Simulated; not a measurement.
# Dielectric response of CaF2 (111) films, part 3 of 3

Aim: the electronic and static ε of fluorite CaF2 (111) from films of several thicknesses in a field.

Plane-wave DFT, PBE, built-in PAW (the session's first sound run).

So far. Step 25 (The bulk crystal): The gap is 7.31 eV. Step 26 (Band edges against the vacuum, levels PBE): The program warns that the averaged potential varies by 0.21 eV in the slab's middle, which these edges carry as an error.

## Step 27: The bulk with HSE06

This step: plane-wave DFT, HSE06, built-in PAW.

System of this step: fluorite CaF2. The structure is cubic, space group Fm-3m (No. 225). Conventional cell: a = 5.460 Å, b = 5.460 Å, c = 5.460 Å, α = 90.00°, β = 90.00°, γ = 90.00°. Ca has 8 F at 2.36 Å nearest. Nearest to F lie 4 Ca at 2.36 Å. Farther neighbours and most contacts between anions are not listed.

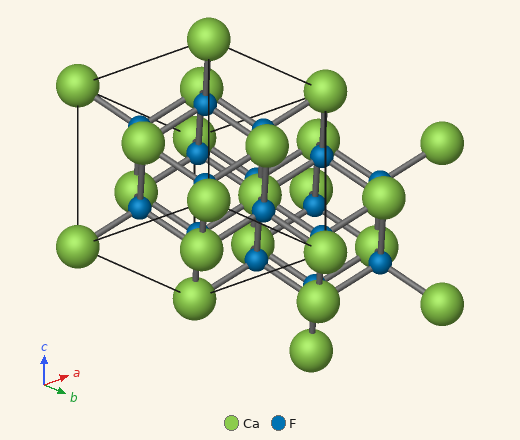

The cell of this step (calcium green, fluorine blue). 1×2×1 conventional cells are drawn. Some periodic images of atoms are drawn too.

A hybrid functional removes part of the gap error, and is affordable in the small bulk cell.

input.yaml

```yaml
crystal:
  lattice:
    - [0.0, 2.73, 2.73]
    - [2.73, 0.0, 2.73]
    - [2.73, 2.73, 0.0]
  atoms:
    - { symbol: Ca, position: [0.0, 0.0, 0.0] }
    - { symbol: F, position: [0.25, 0.25, 0.25] }
    - { symbol: F, position: [0.75, 0.75, 0.75] }
kpoints:
  mp_grid: { grid: [6, 6, 6] }
hamiltonian:
  xc: hse06
scf:
  occupations: { method: fixed }
  convergence: { dr2_threshold: 1.0e-08 }
output:
  eigenvalues: true
checkpoint:
  write: bulk-hse.run
  compress: false
  write_wavefunctions: false
```

Started as:

```sh
$ dft run input.yaml --threads 4 --pin off --max-ram 12288MiB --backend cpu --events-out ev --progress --plain --runs-dir out
```

Run time: 5.1 s. Hardware: 4 threads of Arm Neoverse V1, shared host; peak memory 1.1 GiB; 17 s of CPU time.

This step gave:

| Quantity | Value |
| --- | --- |
| gap on the k-mesh | 9.376 eV |

The gap is 9.38 eV.

## Step 28: Band edges against the vacuum, levels HSE06

This step: plane-wave DFT, PBE, built-in PAW; band edges against the vacuum, bulk levels by HSE06.

System of this step: CaF2 (111), 5 units. The cell holds 15 atoms: 10 F and 5 Ca. Cell: a = 3.861 Å, b = 3.861 Å, c = 32.185 Å, α = 90.0°, β = 90.0°, γ = 120.0°. It derives from CaF2 (fluorite CaF2). Vacuum lies along c.

The same line-up with the hybrid's levels.

align.yaml

```yaml
surface:
  bulk: { run: bulk.run, levels_from: { run: bulk-hse.run } }
  slab: { run: rel5.run, axis: 3 }
  face: plus
  period: 3.15233
```

Started as:

```sh
$ dft align-bands align.yaml -- --threads 4 --pin off
```

Elapsed: 0.09 s, on 4 threads.

Numbers from this step:

```yaml
ionisation_energy: 9.719 eV
electron_affinity: 0.3427 eV
```

Check by hand: ionisation energy less affinity, 9.72 − (0.34) = 9.38 eV, is the bulk gap at this level.

The program warns that the averaged potential varies by 0.21 eV in the slab's middle, which these edges carry as an error.

## Step 29: A changed input: basis.xc_grid = 4

This step: plane-wave DFT, PBE, built-in PAW.

System of this step: CaF2 (111), 2 units. The cell holds 6 atoms: 4 F and 2 Ca. Cell: a = 3.861 Å, b = 3.861 Å, c = 22.728 Å, α = 90.0°, β = 90.0°, γ = 120.0°. It derives from CaF2 (fluorite CaF2). Vacuum lies along c.

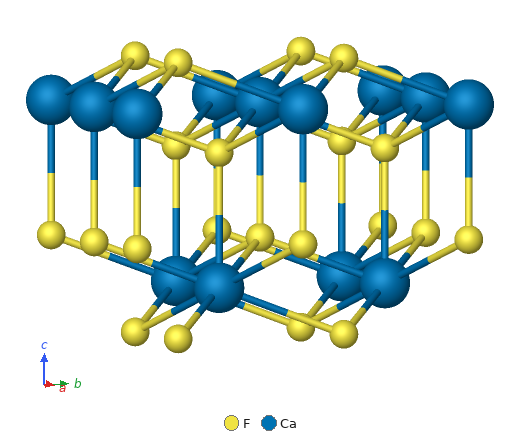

The cell of this step (fluorine yellow, calcium blue). 2×2×1 cells are drawn. Some periodic images of atoms are drawn too.

A run with a changed input: it repeats the earlier run at 0.1 V/Å, 2 units with basis.xc_grid to 4.

input.yaml

```yaml
crystal:
  lattice:
    - [3.8608030283, -2.9e-09, 0.0]
    - [-1.9304015116, 3.3435535029, 0.0]
    - [0.0, 0.0, 22.7284987047]
  atoms:
    - { symbol: F, position: [0.6666666667, 0.3333333333, 0.3935778044] }
    - { symbol: Ca, position: [0.3333333333, 0.6666666667, 0.4299850727] }
    - { symbol: F, position: [0.0, 0.0, 0.4659356524] }
    - { symbol: F, position: [0.3333333333, 0.6666666667, 0.5340643444] }
    - { symbol: Ca, position: [0.0, 0.0, 0.5700149295] }
    - { symbol: F, position: [0.6666666667, 0.3333333333, 0.6064221966] }
kpoints:
  mp_grid: { grid: [12, 12, 1] }
hamiltonian:
  xc: pbe
scf:
  occupations: { method: fixed }
  convergence: { dr2_threshold: 1.0e-10 }
efield:
  axis: 3
  dipole_correction: true
  ramp_position: 0.9422
  ramp_width: 0.1155
  amplitude: 0.1
output:
  write_potential: true
  write_density: true
  volumetric_format: npy
basis:
  xc_grid: 4
```

Started as:

```sh
$ dft run input.yaml --threads 4 --pin off --max-ram 12288MiB --backend cpu --events-out ev --progress --plain --runs-dir out
```

Run time: 6.9 s. Hardware: 4 threads; peak memory 0.82 GiB; 27 s of CPU time.

This step gave:

```
gap on the k-mesh       : 6.495 eV
dipole along the normal : 0.02678 e·Å
```

| quantity | this run | earlier run | difference |
| --- | --- | --- | --- |
| dipole along the normal (e·Å) | 0.02678 | 0.02678 | 2.5e-6 |
| gap on the k-mesh (eV) | 6.495 | 6.496 | -0.0010 |

Nothing in the table moves by 0.01 in its unit (for the dipole 0.5 % and 5e-5 e·Å).

## Step 30: Varying the input

This step: plane-wave DFT, PBE, built-in PAW, but for the change named below.

Another changed input: it repeats the earlier run at 0.1 V/Å, 2 units with magnetization to spin_polarized: true.

input.yaml, the sections that differ from step 29:

```yaml
crystal:
  lattice:
    - [3.8608030283, -2.9e-09, 0.0]
    - [-1.9304015116, 3.3435535029, 0.0]
    - [0.0, 0.0, 22.7284987047]
  atoms:
    - { symbol: F, position: [0.6666666667, 0.3333333333, 0.3935778044], spin: 1.0 }
    - { symbol: Ca, position: [0.3333333333, 0.6666666667, 0.4299850727], spin: 1.0 }
    - { symbol: F, position: [0.0, 0.0, 0.4659356524], spin: 1.0 }
    - { symbol: F, position: [0.3333333333, 0.6666666667, 0.5340643444], spin: 3.0 }
    - { symbol: Ca, position: [0.0, 0.0, 0.5700149295], spin: 1.0 }
    - { symbol: F, position: [0.6666666667, 0.3333333333, 0.6064221966], spin: 2.0 }
magnetization:
  spin_polarized: true
# kpoints, hamiltonian, scf, efield, output: as in step 29
# basis: removed
```

Wall time 0.05 s (4 threads); peak memory 0.078 GiB.

The program refused the input before any cycle.

The program's message: “Error: inconsistent input (scf.occupations.method, magnetization): a σ = 0 step fill (method: fixed, or a smearing width below the step floor) with no hard lock on the total moment puts the same N_el/ …”

## Step 31: Results

| Property | Result |
| --- | --- |
| electronic ε from the thickness series | 2.26 |
| static ε from the thickness series | 9.15 |
| local electronic ε, middle of 5 units | 2.26 |
| ionisation energy, levels by PBE | 8.11 eV |
| electron affinity, levels by PBE | 0.800 eV |
| ionisation energy, levels by HSE06 | 9.72 eV |
| electron affinity, levels by HSE06 | 0.343 eV |

**Reading.** The films give an electronic ε of 2.26 and a static ε of 9.15. The slope of the series and the field inside the thickest film give 2.26 and 2.26, in agreement. Ions raise ε from 2.26 to 9.15. HSE06 levels deepen the valence edge by 1.61 eV on the same PBE surface dipole. The alignment warns that the averaged potential still varies by 0.21 eV in the slab's middle, which the band edges carry as an error. The in-plane lattice constants are held at typed bulk values. Semilocal functionals tend to overestimate the electronic ε a little.

Computed beside measured:

```
                                                                  quantity  measured  PBE, slope of the films
static dielectric constant (real relative permittivity at 29.25 GHz, 15 K)     6.483           9.15 (+41.1 %)
```

Measured values from arxiv:1209.0110 (2012).

Verdict: The static dielectric constant is off by +41.1 %: a clear miss. The grades are ours: good and fair within 10 and 25 % for the static dielectric constant. For static dielectric constant the calculation has a static lattice, without zero-point motion or thermal motion (measured at up to 15 K).

[Logs are printed without paths, hosts, clocks, repeated set-up lines and the standing remarks that a program may print on its own settings, such as how far it seeks lower states.]

[Hosts, paths, dates, database ids (printed as entryN), source tags and the programs' standing remarks are cut or masked in the printed files.]

[Maps of the electrostatic potential energy from the program leave out the sawtooth potential of an applied field or a dipole correction, so their vacuum need not be flat; planar profiles and work functions include it.]
